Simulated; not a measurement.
# C₂H₉NSi: one molecule under many settings

How do the results and run time of C₂H₉NSi respond when the settings are drawn wide?

Computed with an electronic-structure code, Gaussian basis. Level: the settings change from run to run.

## (1) The relaxed structure

An earlier PBE0-D4 in a triple-zeta def2 set relaxation fixed the geometry.

SMILES `CNC[SiH3]`, 13 atoms, charge 0, spin multiplicity 1.

Atoms are counted from 1 here; the program's logs count them from 0.

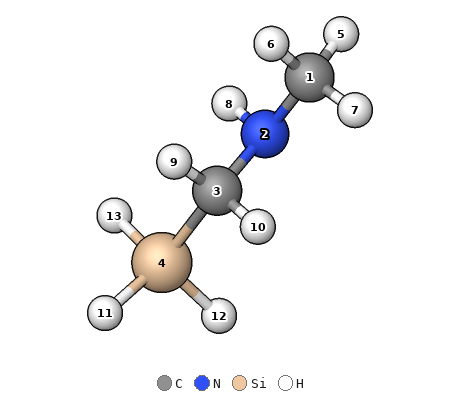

The geometry (carbon grey, nitrogen blue, silicon light orange, hydrogen white); atoms are numbered from 1 in the order of the file.

Geometry (Å):

```
C    -0.85987    1.83061    0.14450
N    -0.71024    0.39751    0.26900
C     0.51609   -0.10658   -0.31615
Si    0.63247   -1.97583   -0.12680
H    -1.76768    2.15492    0.65755
H    -0.00738    2.40226    0.54814
H    -0.96326    2.09521   -0.91149
H    -0.76629    0.12896    1.24287
H     1.42946    0.37133    0.08447
H     0.51046    0.11567   -1.39053
H     1.97125   -2.45026   -0.57105
H    -0.41792   -2.66032   -0.92318
H     0.45320   -2.33839    1.30757
```

## (2) PBE0-DH/cc-pVTZ

Set apart from the defaults: charge +1, multiplicity 2, coordinates scaled by 0.96.

in.yaml

```yaml
crystal:
  periodic: [false, false, false]
  atoms:
    - {symbol: C, position_ang: [-0.825478, 1.757386, 0.138724]}
    - {symbol: N, position_ang: [-0.681830, 0.381607, 0.258238]}
    - {symbol: C, position_ang: [0.495451, -0.102317, -0.303508]}
    - {symbol: Si, position_ang: [0.607167, -1.896793, -0.121724]}
    - {symbol: H, position_ang: [-1.696970, 2.068721, 0.631245]}
    - {symbol: H, position_ang: [-0.007082, 2.306171, 0.526213]}
    - {symbol: H, position_ang: [-0.924729, 2.011399, -0.875026]}
    - {symbol: H, position_ang: [-0.735642, 0.123803, 1.193157]}
    - {symbol: H, position_ang: [1.372287, 0.356481, 0.081090]}
    - {symbol: H, position_ang: [0.490042, 0.111046, -1.334908]}
    - {symbol: H, position_ang: [1.892404, -2.352250, -0.548206]}
    - {symbol: H, position_ang: [-0.401201, -2.553908, -0.886256]}
    - {symbol: H, position_ang: [0.435071, -2.244850, 1.255264]}
basis:
  gaussian: {orbitals: cc-pVTZ}
total_charge: 1
magnetization: {spin_polarized: true, initial_magnetization: 1}
hamiltonian: {xc: {name: PBE0-DH}}
```

The run is started by

```console
> dft run in.yaml --threads 4 --pin off --events-out ev --progress --plain --max-ram 10444MiB
```

What it wrote:

```text
Functional definition: PBE0-DH
  name "PBE0-DH"
  cite "Brémond & Adamo, J. Chem. Phys. 135, 024106 (2011) doi:10.1063/1.3604569"
  cite "Perdew, Burke & Ernzerhof, Phys. Rev. Lett. 77, 3865 (1996) doi:10.1103/PhysRevLett.77.3865"
  parameter a = 1/2
  parameter c = 1/8
  exchange = (1 - a)*pbe_x + a*exact_x
  correlation = (1 - c)*pbe_c + c*(mp2_os + mp2_ss)
1393 factors; integrals over basis functions are off by at most 1.3e-3 eV
mean field evaluation 1: about -11553.0638 eV, gradient 5.3e1 eV
mean field evaluation 2: about -11553.2123 eV, gradient 5.3e1 eV
mean field evaluation 4: about -11568.5093 eV, gradient 1.0e1 eV
mean field evaluation 8: about -11569.4042 eV, gradient 6.7e-1 eV
mean field evaluation 16: about -11569.4154 eV, gradient 3.2e-3 eV
mean field evaluation 32: about -11553.1314 eV, gradient 3.5e1 eV
mean field evaluation 64: about -11559.7961 eV, gradient 1.1e1 eV
mean field -11569.41542646 eV, -425.1681748908 hartree, gradient 3.0e-6 eV, S^2 0.756828; 2 other end points of the search recorded, 0 dependent functions left out
8 core orbitals not correlated: weight in the atoms' cores, before any rotation towards them, 1.000 or more for the frozen orbitals, at most 0.000 for the correlated occupied ones
reference -11569.41544915 eV, -425.1681757248 hartree; 13, 12 occupied and 229, 230 virtual orbitals, 1393 factors
second order -21.68939470 eV of doubles, -0.00000000 eV of singles
Total energy: -11572.12662349 eV, -425.2678095440 hartree
```

It took 13 s on 4 threads of AMD EPYC 7B13, shared host; peak memory 1.1 GiB.

⟨S²⟩ 0.757.

## (3) rPW86-PBE/def2-TZVPP

This run has unrestricted orbitals, finite nuclei, D3(BJ) with three-body dispersion.

in.yaml

```yaml
crystal:
  periodic: [false, false, false]
  atoms:
    - {symbol: C, position_ang: [-0.859873, 1.830610, 0.144504]}
    - {symbol: N, position_ang: [-0.710239, 0.397507, 0.268998]}
    - {symbol: C, position_ang: [0.516095, -0.106581, -0.316154]}
    - {symbol: Si, position_ang: [0.632466, -1.975826, -0.126796]}
    - {symbol: H, position_ang: [-1.767677, 2.154918, 0.657547]}
    - {symbol: H, position_ang: [-0.007377, 2.402262, 0.548139]}
    - {symbol: H, position_ang: [-0.963260, 2.095207, -0.911486]}
    - {symbol: H, position_ang: [-0.766294, 0.128962, 1.242872]}
    - {symbol: H, position_ang: [1.429465, 0.371334, 0.084469]}
    - {symbol: H, position_ang: [0.510461, 0.115673, -1.390529]}
    - {symbol: H, position_ang: [1.971254, -2.450260, -0.571048]}
    - {symbol: H, position_ang: [-0.417918, -2.660320, -0.923183]}
    - {symbol: H, position_ang: [0.453199, -2.338385, 1.307566]}
basis:
  gaussian: {orbitals: def2-TZVPP, nuclear_model: gaussian}
magnetization: {spin_polarized: true, initial_magnetization: 0}
hamiltonian: {xc: {name: rPW86-PBE}, dispersion: d3bjatm}
```

The command is unchanged.

What it wrote:

```text
Functional definition: rPW86-PBE
  name "rPW86-PBE"
  cite "Murray, Lee & Langreth, J. Chem. Theory Comput. 5, 2754 (2009) doi:10.1021/ct900365q"
  cite "Perdew, Burke & Ernzerhof, Phys. Rev. Lett. 77, 3865 (1996) doi:10.1103/PhysRevLett.77.3865"
  parent pbe
  exchange = rpw86_x
  correlation = pbe_c
1334 factors; their error is unknown
mean field evaluation 1: about -11591.6192 eV, gradient 5.6e1 eV
mean field evaluation 2: about -11516.6468 eV, gradient 1.2e2 eV
mean field evaluation 4: about -11605.7891 eV, gradient 1.1e1 eV
mean field evaluation 8: about -11606.2909 eV, gradient 2.9e-1 eV
mean field evaluation 16: about -11606.2510 eV, gradient 6.0e-4 eV
mean field -11606.25099971 eV, -426.5218572400 hartree, gradient 5.9e-5 eV, S^2 0.000000; 0 other end points of the search recorded, 0 dependent functions left out
reference -11606.25112809 eV, -426.5218619577 hartree; 21, 21 occupied and 240, 240 virtual orbitals, 1334 factors
Total energy: -11606.49942921 eV, -426.5309868556 hartree
```

Wall time 6 s (4 threads of AMD EPYC 7B13, shared host); peak memory 0.51 GiB.

⟨S²⟩ 0.000.

## (4) HSE06/x2c-TZVPPall

Options: coordinates scaled by 0.92, D4 dispersion, high accuracy.

in.yaml

```yaml
crystal:
  periodic: [false, false, false]
  atoms:
    - {symbol: C, position_ang: [-0.791083, 1.684161, 0.132944]}
    - {symbol: N, position_ang: [-0.653420, 0.365707, 0.247478]}
    - {symbol: C, position_ang: [0.474808, -0.098054, -0.290862]}
    - {symbol: Si, position_ang: [0.581869, -1.817760, -0.116653]}
    - {symbol: H, position_ang: [-1.626263, 1.982524, 0.604943]}
    - {symbol: H, position_ang: [-0.006787, 2.210081, 0.504288]}
    - {symbol: H, position_ang: [-0.886199, 1.927591, -0.838567]}
    - {symbol: H, position_ang: [-0.704990, 0.118645, 1.143442]}
    - {symbol: H, position_ang: [1.315108, 0.341627, 0.077711]}
    - {symbol: H, position_ang: [0.469624, 0.106419, -1.279287]}
    - {symbol: H, position_ang: [1.813553, -2.254239, -0.525364]}
    - {symbol: H, position_ang: [-0.384485, -2.447495, -0.849329]}
    - {symbol: H, position_ang: [0.416943, -2.151314, 1.202961]}
basis:
  gaussian: {orbitals: x2c-TZVPPall}
hamiltonian: {xc: {name: HSE06}, dispersion: d4}
accuracy: high
output: {forces: true}
```

Launched as before.

What it wrote:

```text
Functional definition: HSE06
  name "HSE06"
  cite "Heyd, Scuseria & Ernzerhof, J. Chem. Phys. 118, 8207 (2003) doi:10.1063/1.1564060"
  cite "Krukau, Vydrov, Izmaylov & Scuseria, J. Chem. Phys. 125, 224106 (2006) doi:10.1063/1.2404663"
  cite "Heyd & Scuseria, J. Chem. Phys. 120, 7274 (2004) doi:10.1063/1.1668634"
  cite "Ernzerhof & Perdew, J. Chem. Phys. 109, 3313 (1998) doi:10.1063/1.476928"
  cite "Perdew, Burke & Ernzerhof, Phys. Rev. Lett. 77, 3865 (1996) doi:10.1103/PhysRevLett.77.3865"
  parent pbe
  parameter a = 0.25
  parameter omega = 0.11/bohr
  # The whole range is PBE's own exchange, as in plane waves. The composition of these papers is wPBEh.
  exchange = pbe_x - a*pbe_x_sr(omega) + a*exact_x_sr(omega)
  correlation = pbe_c
4658 factors; integrals over basis functions are off by at most 3.7e-8 eV
111 factors; integrals over basis functions are off by at most 1.8e-9 eV
mean field evaluation 1: about -11585.4558 eV, gradient 7.3e1 eV
mean field evaluation 2: about -11571.3641 eV, gradient 1.1e2 eV
mean field evaluation 4: about -11596.9794 eV, gradient 5.8e0 eV
mean field evaluation 8: about -11597.2070 eV, gradient 2.3e-1 eV
mean field evaluation 16: about -11597.2072 eV, gradient 4.1e-5 eV
mean field -11597.20715102 eV, -426.1895019305 hartree, gradient 2.8e-8 eV, S^2 0.000000; 0 other end points of the search recorded, 0 dependent functions left out
the calculation of the forces begins
reference -11597.20715537 eV, -426.1895020904 hartree; 21, 21 occupied and 240, 240 virtual orbitals, 4658 factors
Total energy: -11597.39347142 eV, -426.1963490792 hartree
Relativity: scalar
Atom 0 at    -0.791083     1.684161     0.132944 Å, force    -0.492787     1.388950    -0.027151 eV/Å
Atom 1 at    -0.653420     0.365707     0.247478 Å, force    -3.120917    -1.926881    -1.144213 eV/Å
Atom 2 at     0.474808    -0.098054    -0.290862 Å, force     1.173514    -0.849844    -0.440195 eV/Å
Atom 3 at     0.581869    -1.817760    -0.116653 Å, force     0.233923    -1.078344    -0.100488 eV/Å
Atom 4 at    -1.626263     1.982524     0.604943 Å, force    -3.148207     1.389905     1.710602 eV/Å
Atom 5 at    -0.006787     2.210081     0.504288 Å, force     2.864643     2.035291     1.329461 eV/Å
Atom 6 at    -0.886199     1.927591    -0.838567 Å, force    -0.391424     1.168537    -3.635528 eV/Å
Atom 7 at    -0.704990     0.118645     1.143442 Å, force    -0.631810    -1.456085     4.433643 eV/Å
Atom 8 at     1.315108     0.341627     0.077711 Å, force     3.121103     1.636515     1.219887 eV/Å
Atom 9 at     0.469624     0.106419    -1.279287 Å, force     0.211590     0.693982    -3.719108 eV/Å
Atom 10 at     1.813553    -2.254239    -0.525364 Å, force     2.523563    -0.973880    -0.818568 eV/Å
Atom 11 at    -0.384485    -2.447495    -0.849329 Å, force    -2.003761    -1.336017    -1.499976 eV/Å
Atom 12 at     0.416943    -2.151314     1.202961 Å, force    -0.339431    -0.692127     2.691632 eV/Å
Dipole moment:     0.061687     0.239401     0.101249 e Å
```

Wall time 18 s (4 threads of AMD EPYC 7B13, shared host); peak memory 2.1 GiB.

Largest force 4.709 eV/Å, dipole 1.28 D.

## (5) B2GP-PLYP/x2c-TZVPPall

Options: charge +1, multiplicity 2.

in.yaml

```yaml
crystal:
  periodic: [false, false, false]
  atoms:
    - {symbol: C, position_ang: [-0.859873, 1.830610, 0.144504]}
    - {symbol: N, position_ang: [-0.710239, 0.397507, 0.268998]}
    - {symbol: C, position_ang: [0.516095, -0.106581, -0.316154]}
    - {symbol: Si, position_ang: [0.632466, -1.975826, -0.126796]}
    - {symbol: H, position_ang: [-1.767677, 2.154918, 0.657547]}
    - {symbol: H, position_ang: [-0.007377, 2.402262, 0.548139]}
    - {symbol: H, position_ang: [-0.963260, 2.095207, -0.911486]}
    - {symbol: H, position_ang: [-0.766294, 0.128962, 1.242872]}
    - {symbol: H, position_ang: [1.429465, 0.371334, 0.084469]}
    - {symbol: H, position_ang: [0.510461, 0.115673, -1.390529]}
    - {symbol: H, position_ang: [1.971254, -2.450260, -0.571048]}
    - {symbol: H, position_ang: [-0.417918, -2.660320, -0.923183]}
    - {symbol: H, position_ang: [0.453199, -2.338385, 1.307566]}
basis:
  gaussian: {orbitals: x2c-TZVPPall}
total_charge: 1
magnetization: {spin_polarized: true, initial_magnetization: 1}
hamiltonian: {xc: {name: B2GP-PLYP}}
output: {forces: true}
```

Same command.

What it wrote:

```text
Functional definition: B2GP-PLYP
  name "B2GP-PLYP"
  cite "Karton, Tarnopolsky, Lamère, Schatz & Martin, J. Phys. Chem. A 112, 12868 (2008) doi:10.1021/jp801805p"
  cite "Becke, Phys. Rev. A 38, 3098 (1988) doi:10.1103/PhysRevA.38.3098"
  cite "Lee, Yang & Parr, Phys. Rev. B 37, 785 (1988) doi:10.1103/PhysRevB.37.785"
  parameter a = 0.65
  parameter c = 0.36
  exchange = (1 - a)*b88_x + a*exact_x
  correlation = (1 - c)*lyp_c + c*(mp2_os + mp2_ss)
1497 factors; integrals over basis functions are off by at most 1.0e-3 eV
mean field evaluation 1: about -11568.0815 eV, gradient 4.9e1 eV
mean field evaluation 2: about -11568.2395 eV, gradient 4.9e1 eV
mean field evaluation 4: about -11582.0386 eV, gradient 1.0e1 eV
mean field evaluation 8: about -11582.9664 eV, gradient 6.7e-1 eV
mean field evaluation 16: about -11582.9805 eV, gradient 3.9e-3 eV
mean field evaluation 32: about -11576.8954 eV, gradient 3.4e1 eV
mean field -11582.98054090 eV, -425.6666836520 hartree, gradient 4.7e-6 eV, S^2 0.758978; 2 other end points of the search recorded, 0 dependent functions left out
8 core orbitals not correlated: weight in the atoms' cores, before any rotation towards them, 1.000 or more for the frozen orbitals, at most 0.000 for the correlated occupied ones
reference -11582.98067603 eV, -425.6666886178 hartree; 13, 12 occupied and 240, 241 virtual orbitals, 1497 factors
second order -20.33945533 eV of doubles, -0.00000000 eV of singles
the calculation of the forces begins
Total energy: -11590.30287995 eV, -425.9357746486 hartree
Relativity: scalar
Atom 0 at    -0.859873     1.830610     0.144504 Å, force    -2.125197     0.710149    -0.891408 eV/Å
Atom 1 at    -0.710239     0.397507     0.268998 Å, force     3.742756     2.236059     1.146288 eV/Å
Atom 2 at     0.516095    -0.106581    -0.316154 Å, force    -0.754823    -0.849556    -1.452998 eV/Å
Atom 3 at     0.632466    -1.975826    -0.126796 Å, force     0.486518    -2.014698     0.163212 eV/Å
Atom 4 at    -1.767677     2.154918     0.657547 Å, force     0.223943    -0.067074    -0.011548 eV/Å
Atom 5 at    -0.007377     2.402262     0.548139 Å, force     0.017052    -0.708954     0.052433 eV/Å
Atom 6 at    -0.963260     2.095207    -0.911486 Å, force     0.182303    -0.070303     0.166698 eV/Å
Atom 7 at    -0.766294     0.128962     1.242872 Å, force    -0.943798    -0.736088     0.207982 eV/Å
Atom 8 at     1.429465     0.371334     0.084469 Å, force    -0.580532     0.056770     0.398846 eV/Å
Atom 9 at     0.510461     0.115673    -1.390529 Å, force    -0.013293     0.275739     0.289351 eV/Å
Atom 10 at     1.971254    -2.450260    -0.571048 Å, force    -0.295946     0.392040     0.047868 eV/Å
Atom 11 at    -0.417918    -2.660320    -0.923183 Å, force     0.108913     0.413089     0.109910 eV/Å
Atom 12 at     0.453199    -2.338385     1.307566 Å, force    -0.047899     0.362826    -0.226635 eV/Å
Dipole moment:    -0.223730     0.869601     0.204522 e Å
```

Run time: 22 s. Hardware: 4 threads of AMD EPYC 7B13, shared host; peak memory 1.3 GiB.

Largest force 4.508 eV/Å, ⟨S²⟩ 0.759.

## (6) B3LYP5/cc-pVTZ

Set apart from the defaults: relativity set to scalar, high accuracy.

Changes to in.yaml since step 5:

```diff
@@ -17,6 +17,5 @@
 basis:
-  gaussian: {orbitals: x2c-TZVPPall}
-total_charge: 1
-magnetization: {spin_polarized: true, initial_magnetization: 1}
-hamiltonian: {xc: {name: B2GP-PLYP}}
+  gaussian: {orbitals: cc-pVTZ}
+hamiltonian: {xc: {name: B3LYP5}, pseudopotentials: {relativity: scalar}}
+accuracy: high
 output: {forces: true}
```

The command is unchanged.

What it wrote:

```text
Functional definition: B3LYP5
  name "B3LYP5"
  cite "Stephens, Devlin, Chabalowski & Frisch, J. Phys. Chem. 98, 11623 (1994) doi:10.1021/j100096a001"
  cite "Becke, Phys. Rev. A 38, 3098 (1988) doi:10.1103/PhysRevA.38.3098"
  cite "Lee, Yang & Parr, Phys. Rev. B 37, 785 (1988) doi:10.1103/PhysRevB.37.785"
  cite "Vosko, Wilk & Nusair, Can. J. Phys. 58, 1200 (1980) doi:10.1139/p80-159"
  parameter a0 = 0.2
  parameter ax = 0.72
  parameter ac = 0.81
  exchange = (1 - a0 - ax)*slater_x + ax*b88_x + a0*exact_x
  correlation = (1 - ac)*vwn5_c + ac*lyp_c
4581 factors; integrals over basis functions are off by at most 1.9e-8 eV
mean field evaluation 1: about -11593.2589 eV, gradient 6.4e1 eV
mean field evaluation 2: about -11581.6151 eV, gradient 9.3e1 eV
mean field evaluation 4: about -11602.2986 eV, gradient 5.7e0 eV
mean field evaluation 8: about -11602.4603 eV, gradient 2.2e-1 eV
mean field evaluation 16: about -11602.4604 eV, gradient 3.0e-5 eV
mean field -11602.46040795 eV, -426.3825555619 hartree, gradient 5.9e-8 eV, S^2 0.000000; 0 other end points of the search recorded, 0 dependent functions left out
the calculation of the forces begins
reference -11602.46045707 eV, -426.3825573673 hartree; 21, 21 occupied and 229, 229 virtual orbitals, 4581 factors
Total energy: -11602.46045707 eV, -426.3825573673 hartree
Relativity: scalar
Atom 0 at    -0.859873     1.830610     0.144504 Å, force    -0.106706     0.329119    -0.022278 eV/Å
Atom 1 at    -0.710239     0.397507     0.268998 Å, force    -0.163311    -0.131512     0.131582 eV/Å
Atom 2 at     0.516095    -0.106581    -0.316154 Å, force     0.264082     0.022241    -0.181148 eV/Å
Atom 3 at     0.632466    -1.975826    -0.126796 Å, force     0.028930    -0.254525     0.013428 eV/Å
Atom 4 at    -1.767677     2.154918     0.657547 Å, force     0.042078     0.004108    -0.023158 eV/Å
Atom 5 at    -0.007377     2.402262     0.548139 Å, force    -0.034500     0.003317    -0.014559 eV/Å
Atom 6 at    -0.963260     2.095207    -0.911486 Å, force     0.002261     0.007727     0.050002 eV/Å
Atom 7 at    -0.766294     0.128962     1.242872 Å, force    -0.015183     0.004824     0.010860 eV/Å
Atom 8 at     1.429465     0.371334     0.084469 Å, force    -0.032863    -0.006927    -0.022460 eV/Å
Atom 9 at     0.510461     0.115673    -1.390529 Å, force     0.011177     0.003516     0.061701 eV/Å
Atom 10 at     1.971254    -2.450260    -0.571048 Å, force    -0.045931     0.003567     0.015653 eV/Å
Atom 11 at    -0.417918    -2.660320    -0.923183 Å, force     0.042142     0.013499     0.029913 eV/Å
Atom 12 at     0.453199    -2.338385     1.307566 Å, force     0.007826     0.001046    -0.049537 eV/Å
Dipole moment:     0.080404     0.216662     0.093123 e Å
```

It took 15 s on 4 threads of AMD EPYC 7B13, shared host; peak memory 1.9 GiB.

Largest force 0.347 eV/Å, dipole 1.20 D.

## (7) r2SCAN50/cc-pVDZ

This run has multiplicity 3, restricted open-shell orbitals, coordinates scaled by 0.96, a point charge of 2.00 e beside it.

in.yaml

```yaml
crystal:
  periodic: [false, false, false]
  atoms:
    - {symbol: C, position_ang: [-0.825478, 1.757386, 0.138724]}
    - {symbol: N, position_ang: [-0.681830, 0.381607, 0.258238]}
    - {symbol: C, position_ang: [0.495451, -0.102317, -0.303508]}
    - {symbol: Si, position_ang: [0.607167, -1.896793, -0.121724]}
    - {symbol: H, position_ang: [-1.696970, 2.068721, 0.631245]}
    - {symbol: H, position_ang: [-0.007082, 2.306171, 0.526213]}
    - {symbol: H, position_ang: [-0.924729, 2.011399, -0.875026]}
    - {symbol: H, position_ang: [-0.735642, 0.123803, 1.193157]}
    - {symbol: H, position_ang: [1.372287, 0.356481, 0.081090]}
    - {symbol: H, position_ang: [0.490042, 0.111046, -1.334908]}
    - {symbol: H, position_ang: [1.892404, -2.352250, -0.548206]}
    - {symbol: H, position_ang: [-0.401201, -2.553908, -0.886256]}
    - {symbol: H, position_ang: [0.435071, -2.244850, 1.255264]}
basis:
  gaussian: {orbitals: cc-pVDZ, point_charges: [{charge: 2.00, position_ang: [4.739, -0.400, 0.173]}]}
magnetization: {spin_polarized: false, initial_magnetization: 2}
hamiltonian: {xc: {name: r2SCAN50}}
```

Same command.

What it wrote:

```text
Functional definition: r2SCAN50
  name "r2SCAN50"
  cite "Bursch, Neugebauer, Ehlert & Grimme, J. Chem. Phys. 156, 134105 (2022) doi:10.1063/5.0086040"
  cite "Furness, Kaplan, Ning, Perdew & Sun, J. Phys. Chem. Lett. 11, 8208 (2020) doi:10.1021/acs.jpclett.0c02405"
  cite "Furness, Kaplan, Ning, Perdew & Sun, J. Phys. Chem. Lett. 11, 9248 (2020) doi:10.1021/acs.jpclett.0c03077"
  parent r2scan
  parameter a = 0.5
  parameter k0 = 0.174
  parameter k1 = 0.065
  parameter a1 = 4.9479
  exchange = (1 - a)*r2scan_x(k0 = k0, k1 = k1, a1 = a1) + a*exact_x
  correlation = r2scan_c
965 factors; integrals over basis functions are off by at most 1.2e-3 eV
mean field evaluation 1: about -11575.4742 eV, gradient 3.3e1 eV
mean field evaluation 2: about -11575.5886 eV, gradient 3.3e1 eV
mean field evaluation 4: about -11578.5777 eV, gradient 1.2e1 eV
mean field evaluation 8: about -11578.9782 eV, gradient 8.8e-1 eV
mean field evaluation 16: about -11578.9866 eV, gradient 1.0e-3 eV
a density is far from that of the atoms, so the factors are made again for it
1024 factors; integrals over basis functions are off by at most 1.1e-3 eV
mean field -11578.98652733 eV, -425.5199063604 hartree, gradient 1.6e-5 eV, S^2 2.000000; 0 other end points of the search recorded, 0 dependent functions left out
reference -11578.98653467 eV, -425.5199066303 hartree; 22, 20 occupied and 83, 85 virtual orbitals, 1024 factors
Total energy: -11578.98653467 eV, -425.5199066303 hartree
```

Run time: 4.7 s. Hardware: 4 threads of AMD EPYC 7B13, shared host; peak memory 0.32 GiB.

(Continued in part 2 of 2.)
